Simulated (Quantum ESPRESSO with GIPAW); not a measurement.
# ¹⁵N NMR spectrum of CH₄N₂O, calculated

CH₄N₂O (space group P4/nmm, No. 129). The magnetic shielding tensors come from a GIPAW calculation (PBEsol, Quantum ESPRESSO), after the atoms had been relaxed in the given cell. No reference is used here: the axis counts from the most shielded site, N(1). The spectrum is drawn from the tensors for spinning at 15 kHz in 18.8 T, with lines 1.0 ppm wide; couplings between nuclei are left out.

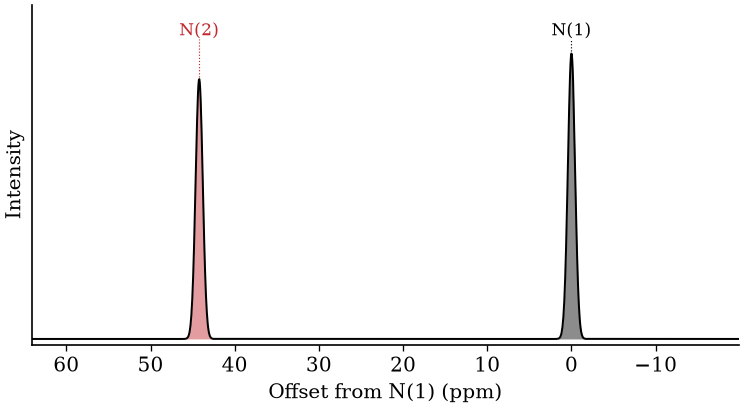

| site | neighbours | atoms in the computed cell | offset (ppm) |
| --- | --- | --- | --- |
| N(2) | one C at 1.21 Å | 2 | 44.2 |
| N(1) | four H at 1.05 Å | 2 | 0.0 |

The areas stand as 1 : 1, as the numbers of atoms on the sites do. N(1) is the most shielded site and therefore stands farthest to the right. Spinning sidebands, none over 5 % of the strongest line, lie outside the window. NMR of CH₄N₂O has been measured on another structure (P4̄2₁m).

Measured cost of this study's runs, whether or not they are used above (PBEsol, H4CN2O, 16 atoms, k-mesh 4×4×3, cutoff 55 Ry), all on 4 MPI ranks of Arm Neoverse V2, shared host:

| program | run | wall time |
| --- | --- | --- |
| Quantum ESPRESSO's pw.x | SCF | 20 s |
| Quantum ESPRESSO's gipaw.x | NMR shieldings | 1.8 min |

Each time is that of one step. Some steps read the files of earlier runs, which need not all be listed here.

[This study's Quantum ESPRESSO runs used a patched development version (8.0dev).]
